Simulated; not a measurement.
**LiTi8O16 (charge +1): geometry relaxation (part 1 of 3)**

System: LiTi8O16 (defect cell, 25 atoms in the cell, total charge +1).
Method: DFT r2SCAN, scalar-relativistic, plane waves, PAW, no spin polarisation.

The structure derives from a Materials Project entry. It belongs to a series of runs on one base structure; here: Li interstitial, charge +1, atoms relaxed. Figures and captions count atoms from 1; the log counts them from 0 in places.

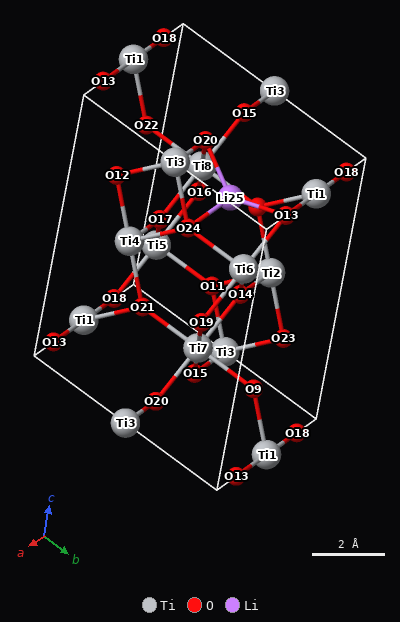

**Figure 1.** The input geometry (ball-and-stick view of the cell of the calculation, seen slightly off an axis; atoms are numbered from 1 in the order of the input).

**The input**
```yaml
crystal:
  lattice:
    - [4.5964476744, -4.5964476744, 0.0]
    - [-4.5964476744, -4.5964476744, 0.0]
    - [0.0, 4.5964476744, -5.908109105]
  atoms:
    - { symbol: Ti, position: [0.5, 0.0, 0.0] }
    - { symbol: Ti, position: [0.25, 0.75, 0.5] }
    - { symbol: Ti, position: [0.0, 0.5, 0.0] }
    - { symbol: Ti, position: [0.75, 0.25, 0.5] }
    - { symbol: Ti, position: [0.125, 0.125, 0.25] }
    - { symbol: Ti, position: [0.875, 0.875, 0.75] }
    - { symbol: Ti, position: [0.625, 0.625, 0.25] }
    - { symbol: Ti, position: [0.375, 0.375, 0.75] }
    - { symbol: O, position: [0.625, 0.929639065, 0.25] }
    - { symbol: O, position: [0.375, 0.679639065, 0.75] }
    - { symbol: O, position: [0.125, 0.429639065, 0.25] }
    - { symbol: O, position: [0.875, 0.179639065, 0.75] }
    - { symbol: O, position: [0.804639065, 1.0, 0.0] }
    - { symbol: O, position: [0.554639065, 0.75, 0.5] }
    - { symbol: O, position: [0.304639065, 0.5, 0.0] }
    - { symbol: O, position: [0.054639065, 0.25, 0.5] }
    - { symbol: O, position: [0.445360935, 0.25, 0.5] }
    - { symbol: O, position: [0.195360935, 1.0, 1.0] }
    - { symbol: O, position: [0.945360935, 0.75, 0.5] }
    - { symbol: O, position: [0.695360935, 0.5, 1.0] }
    - { symbol: O, position: [0.625, 0.320360935, 0.25] }
    - { symbol: O, position: [0.375, 0.070360935, 0.75] }
    - { symbol: O, position: [0.125, 0.820360935, 0.25] }
    - { symbol: O, position: [0.875, 0.570360935, 0.75] }
    - { symbol: Li, position: [0.7060441408, 0.6766209719, 0.8745555916] }
total_charge: 1
basis:
  ecutwfc: 500
  xc_grid: 3
kpoints:
  mp_grid: { grid: [2, 2, 2], shift: [0.0, 0.0, 0.0] }
hamiltonian:
  xc: r2scan
scf:
  occupations: { method: gaussian, width: 0.02 }
output:
  forces: true
  stress: false
  eigenvalues: true
relax:
  adjacent_minimum: "off"
  f_tol: 0.02
  max_steps: 60
```

Machine: 8 threads of Intel Xeon @ 2.50GHz (Skylake/Cascade Lake), 64 GiB of memory available, shared host.

Run as:
```bash
dft run input.yaml --threads 8 --pin off --max-ram 20480MiB --backend cpu --events-out ev --progress --plain --runs-dir out
```

**What the program printed**
```
Engine: dft, x86_64-unknown-linux-gnu
Pseudopotentials: kind: paw
Pseudopotential: Ti, paw, valence charge 12, recommended cutoff 500 eV (meta_gga), Ti.paw
Pseudopotential: O, paw, valence charge 6, recommended cutoff 500 eV (meta_gga), O.paw
Pseudopotential: Li, paw, valence charge 3, recommended cutoff 500 eV (meta_gga), Li.paw
Functional definition: r2SCAN
  parameter k0 = 0.174
  parameter k1 = 0.065
  parameter a1 = 4.9479
  exchange = r2scan_x(k0 = k0, k1 = k1, a1 = a1)
  correlation = r2scan_c
Crystal: 25 atoms, lattice volume = 249.645 Å³
Basis set: ecut = 500 eV, 6353 PW (Γ), exchange–correlation on 144×144×180 points (27 copies of the dense FFT grid, shifted against one another)
Bands: 122, of which v1, the nominal top of the filled ones, is band 97 counted from 1 (96 counted from 0)
Symmetry: 1 space group operations
Space group: P1 (ITA 1), of the structure as read, at distance tolerance 6.3e-5 Å
k-points: 8
Non-local potential: Ti, projectors of the file, l = 0: 3, l = 1: 2, l = 2: 3, l = 3: 1
Non-local potential: O, projectors of the file, l = 0: 2, l = 1: 2, l = 2: 1
Non-local potential: Li, projectors of the file, l = 0: 3, l = 1: 2, l = 2: 1
PAW form: soft (Blöchl's): semilocal exchange-correlation on the pseudo side does not see the compensation charge
PAW frozen core: Ti, regenerated for the run's functional (the file was generated under x = pbe(κ = 0.804, μ = 0.2195149727645171), c = pbe(β = 0.06672455060314922))
PAW frozen core: O, regenerated for the run's functional (the file was generated under x = pbe(κ = 0.804, μ = 0.2195149727645171), c = pbe(β = 0.06672455060314922))
PAW one-centre angular grid: Ti, 590 points (default); XC on 160 Gauss nodes
PAW one-centre angular grid: O, 302 points (default); XC on 160 Gauss nodes
PAW one-centre angular grid: Li, 302 points (default); XC on 327 of its mesh's 2665 points in the sphere
Initial density: superposition of atomic densities (neutral atoms scaled as one to the charged cell's electrons: chi_scale 0, normalization atom), corrected by the library's trained network
Initial wavefunctions: pseudopotential atomic-orbital guess
Functional: x = r2scan, c = r2scan; τ floored in thin density (d = 2e-4 eV/Å³)
SCF iter   1: F=—  HF=-29386.889107 eV  |F-HF|=—  |Δ(HF+E_count)|=         —  Δρ=2.70e-2  dr2=1.99e0  dr2_τ=1.58e0  ethr=1.77e-3  ⟨swp⟩=5.9  Hψ=3639  notcnv=0  defer=41
preconditioner: auto → Resta (q_TF=auto, 2.616 Å⁻¹)  ε∞=7.3  [insulator: Δε(μ)=2.705 eV  Ē_g=10.583 eV  σ=0.020 eV  W_gap=1.00  n_scr=68 (ndim 8)  ℏωp=26.6 eV  f_vac=0.018  D(μ)=0.00/eV (n_scr^D=0)  ε∞_Penn≈7.3]
SCF iter   2: F=—  HF=-29387.102656 eV  |F-HF|=—  |Δ(HF+E_count)|=   2.14e-1  Δρ=1.15e-2  dr2=1.64e-1  dr2_τ=1.10e-1  ethr=1.03e-3  ⟨swp⟩=2.9  Hψ=1839  notcnv=0  defer=155
SCF iter   3: F=—  HF=-29387.092299 eV  |F-HF|=—  |Δ(HF+E_count)|=   1.04e-2  Δρ=4.35e-3  dr2=2.53e-2  dr2_τ=2.76e-3  ethr=8.43e-5  ⟨swp⟩=2.0  Hψ=1359  notcnv=0  defer=155
SCF iter   4: F=—  HF=-29387.096947 eV  |F-HF|=—  |Δ(HF+E_count)|=   4.65e-3  Δρ=1.43e-3  dr2=3.76e-3  dr2_τ=6.55e-4  ethr=1.31e-5  ⟨swp⟩=2.0  Hψ=1249  notcnv=0  defer=155
SCF iter   5: F=—  HF=-29387.096390 eV  |F-HF|=—  |Δ(HF+E_count)|=   5.57e-4  Δρ=4.09e-4  dr2=3.44e-4  dr2_τ=3.54e-5  ethr=1.94e-6  ⟨swp⟩=2.0  Hψ=1461  notcnv=0  defer=155
SCF iter   6: F=—  HF=-29387.096394 eV  |F-HF|=—  |Δ(HF+E_count)|=   3.64e-6  Δρ=1.40e-4  dr2=5.45e-5  dr2_τ=4.01e-6  ethr=1.78e-7  ⟨swp⟩=2.0  Hψ=1284  notcnv=0  defer=155
SCF iter   7: F=-29387.096385 eV  HF=-29387.096391 eV  |F-HF|=6.76e-6  |Δ(HF+E_count)|=   2.45e-6  Δρ=5.61e-5  dr2=8.97e-6  dr2_τ=5.06e-7  ethr=5.15e-9  ⟨swp⟩=10.8  Hψ=4418  notcnv=0
SCF 1 converged in 7 iterations: F = -29387.096385 eV  dr2 = 8.97e-6
  greatest PAW one-centre occupation: 1.000 electrons in one spin orbital (limit 2), on the Li atom at site 24 (counted from 0), in its partial waves of l = 0
relax step   1: F+E_penalty+E_count = -29387.09638469 eV  Δ(F+E_penalty+E_count) = +0.000e0 eV  max|allowed force component| = 3.250e0 eV/Å  Δτ_max = 0.0000 Å  (7 SCF iters, dr2 threshold 1.00e-5 eV, accepted)
Initial density: handed on by an earlier stage of this run
Initial wavefunctions: those handed on with the density
iter 1 solved again at ethr=4.13e-5 eV; its pass at ethr=3.10e-3 eV (dr2=8.01e-2 eV) is discarded
SCF iter   1: F=—  HF=-29387.330536 eV  |F-HF|=—  |Δ(HF+E_count)|=         —  Δρ=8.00e-3  dr2=8.03e-2  dr2_τ=1.49e0  ethr=4.13e-5  ⟨swp⟩=2.0  Hψ=3174  notcnv=0  defer=157
preconditioner: auto → Resta (q_TF=auto, 2.616 Å⁻¹)  ε∞=7.8  [insulator: Δε(μ)=2.335 eV  Ē_g=10.218 eV  σ=0.020 eV  W_gap=1.00  n_scr=68 (ndim 8)  ℏωp=26.6 eV  f_vac=0.020  D(μ)=0.00/eV (n_scr^D=0)  ε∞_Penn≈7.8]
SCF iter   2: F=—  HF=-29387.695825 eV  |F-HF|=—  |Δ(HF+E_count)|=   3.65e-1  Δρ=3.89e-3  dr2=1.38e-2  dr2_τ=3.45e-3  ethr=4.13e-5  ⟨swp⟩=2.5  Hψ=1613  notcnv=0  defer=157
SCF iter   3: F=—  HF=-29387.699147 eV  |F-HF|=—  |Δ(HF+E_count)|=   3.32e-3  Δρ=1.62e-3  dr2=3.97e-3  dr2_τ=6.15e-4  ethr=7.13e-6  ⟨swp⟩=2.0  Hψ=1284  notcnv=0  defer=157
SCF iter   4: F=—  HF=-29387.699741 eV  |F-HF|=—  |Δ(HF+E_count)|=   5.94e-4  Δρ=5.93e-4  dr2=7.72e-4  dr2_τ=1.28e-4  ethr=2.04e-6  ⟨swp⟩=2.0  Hψ=1400  notcnv=0  defer=157
SCF iter   5: F=—  HF=-29387.699753 eV  |F-HF|=—  |Δ(HF+E_count)|=   1.19e-5  Δρ=2.08e-4  dr2=9.33e-5  dr2_τ=1.00e-5  ethr=5.15e-8  ⟨swp⟩=9.0  Hψ=4592  notcnv=0
SCF iter   6: F=-29387.699761 eV  HF=-29387.699773 eV  |F-HF|=1.22e-5  |Δ(HF+E_count)|=   2.02e-5  Δρ=9.53e-5  dr2=2.20e-5  dr2_τ=2.83e-6  ethr=4.81e-8  ⟨swp⟩=6.0  Hψ=3541  notcnv=0
SCF 2 converged in 6 iterations: F = -29387.699761 eV  dr2 = 2.20e-5
relax step   2: F+E_penalty+E_count = -29387.69976086 eV  Δ(F+E_penalty+E_count) = -6.034e-1 eV  max|allowed force component| = 1.377e0 eV/Å  Δτ_max = 0.0698 Å  (6 SCF iters, dr2 threshold 1.00e-4 eV, accepted)
SCF iter   1: F=—  HF=-29387.598371 eV  |F-HF|=—  |Δ(HF+E_count)|=         —  Δρ=7.03e-3  dr2=7.89e-2  dr2_τ=1.05e0  ethr=3.16e-4  ⟨swp⟩=4.0  Hψ=2093  notcnv=0  defer=157
preconditioner: auto → Resta (q_TF=auto, 2.616 Å⁻¹)  ε∞=7.8  [insulator: Δε(μ)=2.322 eV  Ē_g=10.208 eV  σ=0.020 eV  W_gap=1.00  n_scr=68 (ndim 8)  ℏωp=26.6 eV  f_vac=0.019  D(μ)=0.00/eV (n_scr^D=0)  ε∞_Penn≈7.8]
SCF iter   2: F=—  HF=-29387.870495 eV  |F-HF|=—  |Δ(HF+E_count)|=   2.72e-1  Δρ=3.37e-3  dr2=1.39e-2  dr2_τ=2.36e-3  ethr=4.07e-5  ⟨swp⟩=2.0  Hψ=1915  notcnv=0  defer=157
SCF iter   3: F=—  HF=-29387.871502 eV  |F-HF|=—  |Δ(HF+E_count)|=   1.01e-3  Δρ=1.25e-3  dr2=2.82e-3  dr2_τ=3.81e-4  ethr=7.17e-6  ⟨swp⟩=2.2  Hψ=1303  notcnv=0  defer=157
SCF iter   4: F=—  HF=-29387.871775 eV  |F-HF|=—  |Δ(HF+E_count)|=   2.72e-4  Δρ=3.87e-4  dr2=3.18e-4  dr2_τ=4.80e-5  ethr=1.45e-6  ⟨swp⟩=2.0  Hψ=1279  notcnv=0  defer=157
SCF iter   5: F=—  HF=-29387.871789 eV  |F-HF|=—  |Δ(HF+E_count)|=   1.45e-5  Δρ=1.73e-4  dr2=6.33e-5  dr2_τ=7.12e-6  ethr=5.15e-8  ⟨swp⟩=8.5  Hψ=4595  notcnv=0
SCF iter   6: F=-29387.871794 eV  HF=-29387.871801 eV  |F-HF|=6.98e-6  |Δ(HF+E_count)|=   1.21e-5  Δρ=7.37e-5  dr2=1.28e-5  dr2_τ=1.61e-6  ethr=3.26e-8  ⟨swp⟩=5.5  Hψ=3224  notcnv=0
SCF 3 converged in 6 iterations: F = -29387.871794 eV  dr2 = 1.28e-5
relax step   3: F+E_penalty+E_count = -29387.87179433 eV  Δ(F+E_penalty+E_count) = -1.720e-1 eV  max|allowed force component| = 3.148e-1 eV/Å  Δτ_max = 0.0619 Å  (6 SCF iters, dr2 threshold 1.00e-4 eV, accepted)
SCF iter   1: F=—  HF=-29386.773700 eV  |F-HF|=—  |Δ(HF+E_count)|=         —  Δρ=1.27e-2  dr2=1.98e-1  dr2_τ=3.99e0  ethr=1.48e-3  ⟨swp⟩=4.5  Hψ=2294  notcnv=0  defer=100
preconditioner: auto → Resta (q_TF=auto, 2.616 Å⁻¹)  ε∞=7.8  [insulator: Δε(μ)=2.298 eV  Ē_g=10.219 eV  σ=0.020 eV  W_gap=1.00  n_scr=68 (ndim 8)  ℏωp=26.6 eV  f_vac=0.018  D(μ)=0.00/eV (n_scr^D=0)  ε∞_Penn≈7.8]
SCF iter   2: F=—  HF=-29387.964257 eV  |F-HF|=—  |Δ(HF+E_count)|=    1.19e0  Δρ=6.82e-3  dr2=5.18e-2  dr2_τ=6.13e-3  ethr=1.02e-4  ⟨swp⟩=2.0  Hψ=1949  notcnv=0  defer=155
SCF iter   3: F=—  HF=-29387.965185 eV  |F-HF|=—  |Δ(HF+E_count)|=   9.29e-4  Δρ=2.67e-3  dr2=1.60e-2  dr2_τ=2.45e-3  ethr=2.67e-5  ⟨swp⟩=2.1  Hψ=1454  notcnv=0  defer=155
SCF iter   4: F=—  HF=-29387.962985 eV  |F-HF|=—  |Δ(HF+E_count)|=   2.20e-3  Δρ=7.79e-4  dr2=1.12e-3  dr2_τ=1.46e-4  ethr=8.27e-6  ⟨swp⟩=2.0  Hψ=1250  notcnv=0  defer=155
SCF iter   5: F=—  HF=-29387.962898 eV  |F-HF|=—  |Δ(HF+E_count)|=   8.67e-5  Δρ=3.82e-4  dr2=2.76e-4  dr2_τ=2.34e-5  ethr=5.78e-7  ⟨swp⟩=2.0  Hψ=1230  notcnv=0  defer=155
SCF iter   6: F=—  HF=-29387.962923 eV  |F-HF|=—  |Δ(HF+E_count)|=   2.49e-5  Δρ=1.44e-4  dr2=5.18e-5  dr2_τ=7.29e-6  ethr=1.42e-7  ⟨swp⟩=2.0  Hψ=1553  notcnv=0  defer=155
SCF iter   7: F=—  HF=-29387.962918 eV  |F-HF|=—  |Δ(HF+E_count)|=   4.49e-6  Δρ=6.43e-5  dr2=6.52e-6  dr2_τ=8.48e-7  ethr=2.67e-8  ⟨swp⟩=2.0  Hψ=1295  notcnv=0  defer=155
SCF iter   8: F=-29387.962919 eV  HF=-29387.962920 eV  |F-HF|=1.17e-6  |Δ(HF+E_count)|=   1.63e-6  Δρ=2.80e-5  dr2=2.12e-6  dr2_τ=2.08e-7  ethr=3.19e-9  ⟨swp⟩=9.9  Hψ=4286  notcnv=0
SCF 4 converged in 8 iterations: F = -29387.962919 eV  dr2 = 2.12e-6
relax step   4: F+E_penalty+E_count = -29387.96291889 eV  Δ(F+E_penalty+E_count) = -9.112e-2 eV  max|allowed force component| = 3.625e-1 eV/Å  Δτ_max = 0.1219 Å  (8 SCF iters, dr2 threshold 6.19e-6 eV, accepted)
SCF iter   1: F=—  HF=-29386.949952 eV  |F-HF|=—  |Δ(HF+E_count)|=         —  Δρ=1.27e-2  dr2=2.45e-1  dr2_τ=3.53e0  ethr=8.71e-4  ⟨swp⟩=4.0  Hψ=2090  notcnv=0  defer=156
preconditioner: auto → Resta (q_TF=auto, 2.616 Å⁻¹)  ε∞=7.6  [insulator: Δε(μ)=2.378 eV  Ē_g=10.321 eV  σ=0.020 eV  W_gap=1.00  n_scr=68 (ndim 8)  ℏωp=26.6 eV  f_vac=0.017  D(μ)=0.00/eV (n_scr^D=0)  ε∞_Penn≈7.6]
SCF iter   2: F=—  HF=-29387.965535 eV  |F-HF|=—  |Δ(HF+E_count)|=    1.02e0  Δρ=6.78e-3  dr2=6.01e-2  dr2_τ=7.48e-3  ethr=1.26e-4  ⟨swp⟩=2.0  Hψ=1941  notcnv=0  defer=156
SCF iter   3: F=—  HF=-29387.961775 eV  |F-HF|=—  |Δ(HF+E_count)|=   3.76e-3  Δρ=3.20e-3  dr2=2.11e-2  dr2_τ=3.00e-3  ethr=3.10e-5  ⟨swp⟩=2.0  Hψ=1356  notcnv=0  defer=156
SCF iter   4: F=—  HF=-29387.959070 eV  |F-HF|=—  |Δ(HF+E_count)|=   2.71e-3  Δρ=7.52e-4  dr2=1.12e-3  dr2_τ=1.48e-4  ethr=1.09e-5  ⟨swp⟩=2.0  Hψ=1251  notcnv=0  defer=156
SCF iter   5: F=—  HF=-29387.959025 eV  |F-HF|=—  |Δ(HF+E_count)|=   4.45e-5  Δρ=3.68e-4  dr2=2.66e-4  dr2_τ=2.31e-5  ethr=5.78e-7  ⟨swp⟩=2.0  Hψ=1245  notcnv=0  defer=156
SCF iter   6: F=—  HF=-29387.959059 eV  |F-HF|=—  |Δ(HF+E_count)|=   3.40e-5  Δρ=1.60e-4  dr2=5.42e-5  dr2_τ=8.30e-6  ethr=1.37e-7  ⟨swp⟩=2.0  Hψ=1532  notcnv=0  defer=156
SCF iter   7: F=-29387.959053 eV  HF=-29387.959053 eV  |F-HF|=4.19e-7  |Δ(HF+E_count)|=   5.77e-6  Δρ=6.00e-5  dr2=5.85e-6  dr2_τ=7.02e-7  ethr=4.23e-9  ⟨swp⟩=9.6  Hψ=4669  notcnv=0
SCF 5 converged in 7 iterations: F = -29387.959053 eV  dr2 = 5.85e-6
relax step   5: F+E_penalty+E_count = -29387.95905296 eV  Δ(F+E_penalty+E_count) = +3.866e-3 eV  max|allowed force component| = 3.454e-1 eV/Å  Δτ_max = 0.1035 Å  (7 SCF iters, dr2 threshold 8.21e-6 eV, rejected (line search))
SCF iter   1: F=—  HF=-29387.335595 eV  |F-HF|=—  |Δ(HF+E_count)|=         —  Δρ=9.89e-3  dr2=1.21e-1  dr2_τ=2.36e0  ethr=9.31e-4  ⟨swp⟩=3.8  Hψ=1940  notcnv=0  defer=159
preconditioner: auto → Resta (q_TF=auto, 2.616 Å⁻¹)  ε∞=7.6  [insulator: Δε(μ)=2.425 eV  Ē_g=10.338 eV  σ=0.020 eV  W_gap=1.00  n_scr=68 (ndim 8)  ℏωp=26.6 eV  f_vac=0.018  D(μ)=0.00/eV (n_scr^D=0)  ε∞_Penn≈7.6]
SCF iter   2: F=—  HF=-29388.025099 eV  |F-HF|=—  |Δ(HF+E_count)|=   6.90e-1  Δρ=5.40e-3  dr2=3.27e-2  dr2_τ=4.35e-3  ethr=6.22e-5  ⟨swp⟩=2.2  Hψ=1951  notcnv=0  defer=157
SCF iter   3: F=—  HF=-29388.027346 eV  |F-HF|=—  |Δ(HF+E_count)|=   2.25e-3  Δρ=2.61e-3  dr2=1.46e-2  dr2_τ=2.13e-3  ethr=1.69e-5  ⟨swp⟩=2.0  Hψ=1370  notcnv=0  defer=157
SCF iter   4: F=—  HF=-29388.025365 eV  |F-HF|=—  |Δ(HF+E_count)|=   1.98e-3  Δρ=5.52e-4  dr2=5.89e-4  dr2_τ=7.73e-5  ethr=7.54e-6  ⟨swp⟩=2.0  Hψ=1246  notcnv=0  defer=157
SCF iter   5: F=—  HF=-29388.025470 eV  |F-HF|=—  |Δ(HF+E_count)|=   1.05e-4  Δρ=2.68e-4  dr2=1.59e-4  dr2_τ=1.22e-5  ethr=3.04e-7  ⟨swp⟩=2.0  Hψ=1169  notcnv=0  defer=157
SCF iter   6: F=—  HF=-29388.025469 eV  |F-HF|=—  |Δ(HF+E_count)|=   8.31e-7  Δρ=1.11e-4  dr2=3.11e-5  dr2_τ=3.55e-6  ethr=8.21e-8  ⟨swp⟩=2.0  Hψ=1531  notcnv=0  defer=157
SCF iter   7: F=—  HF=-29388.025332 eV  |F-HF|=—  |Δ(HF+E_count)|=   1.37e-4  Δρ=4.62e-5  dr2=4.26e-6  dr2_τ=4.56e-7  ethr=1.60e-8  ⟨swp⟩=2.0  Hψ=1241  notcnv=0  defer=157
SCF iter   8: F=—  HF=-29388.025333 eV  |F-HF|=—  |Δ(HF+E_count)|=   6.58e-7  Δρ=2.08e-5  dr2=1.10e-6  dr2_τ=1.29e-7  ethr=2.20e-9  ⟨swp⟩=2.0  Hψ=1551  notcnv=0  defer=157
SCF iter   9: F=-29388.025333 eV  HF=-29388.025333 eV  |F-HF|=2.56e-8  |Δ(HF+E_count)|=   6.32e-8  Δρ=7.05e-6  dr2=9.61e-8  dr2_τ=1.49e-8  ethr=5.15e-11  ⟨swp⟩=9.1  Hψ=5037  notcnv=0
SCF 6 converged in 9 iterations: F = -29388.025333 eV  dr2 = 9.61e-8
relax step   6: F+E_penalty+E_count = -29388.02533252 eV  Δ(F+E_penalty+E_count) = -6.241e-2 eV  max|allowed force component| = 1.218e-1 eV/Å  Δτ_max = 0.0517 Å  (9 SCF iters, accepted)
```

Cost: the r2SCAN relaxation behind this (25 atoms in its input) took 42 s of wall time on 8 threads of Intel Xeon Platinum 8259CL (Skylake/Cascade Lake). The machine was shared, and the program was a development build.
